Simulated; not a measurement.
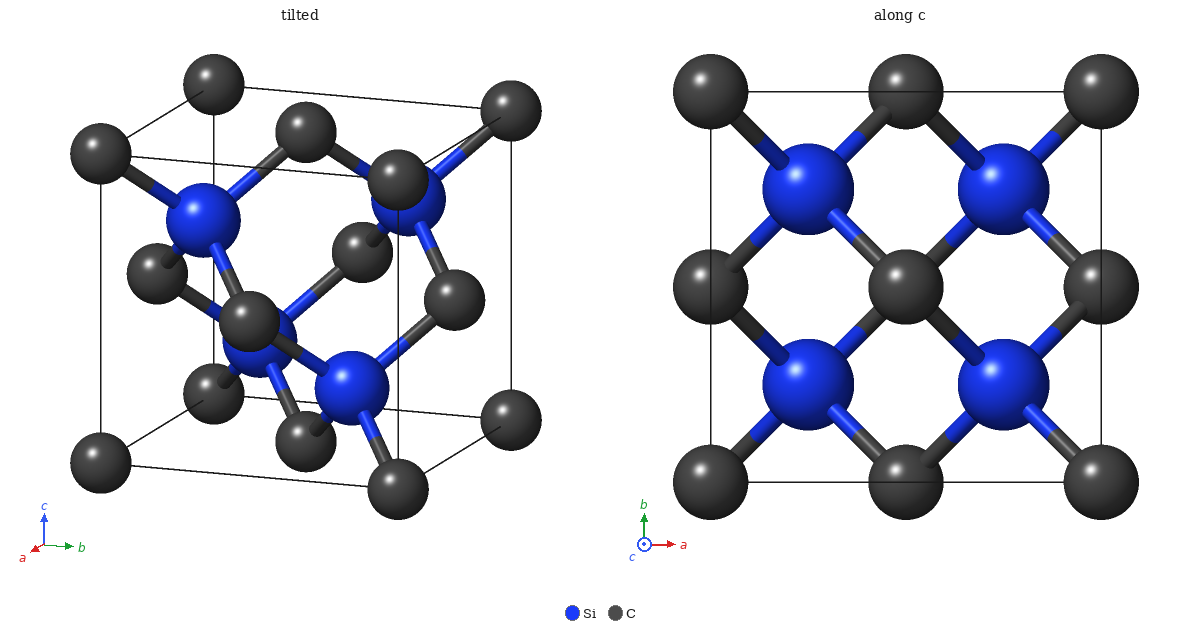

View slightly off an axis and along the c axis, drawn as a ball-and-stick model. The edges of the conventional unit cell are marked.

SiC, space group F-43m (No. 216), a = 4.33 Å, b = 4.33 Å, c = 4.33 Å, α = 90.00°, β = 90.00°, γ = 90.00°.

Level of theory and settings: unnamed code, DFT LDA, scalar-relativistic, plane waves, PAW, plane-wave cutoff 420 eV, k-points about 0.25 Å⁻¹ apart, Gaussian smearing of 0.01 eV, no spin polarisation.

Predict the gap.

A semiconductor at this level, with a gap of 1.30 eV.

State the hydrostatic pressure.

The computed pressure is 0.0 GPa, close to zero.

Its origin is a structure listed in the Materials Project. Earlier steps of the study may have refined or changed the cell and positions. The program was used for an electronic-structure calculation on it.

Timing: the run behind this (2 atoms in its input) took 1.4 s on 4 threads of Arm Neoverse V1, with a peak memory of 0.27 GiB. The host was shared with other jobs. The program was a development build.
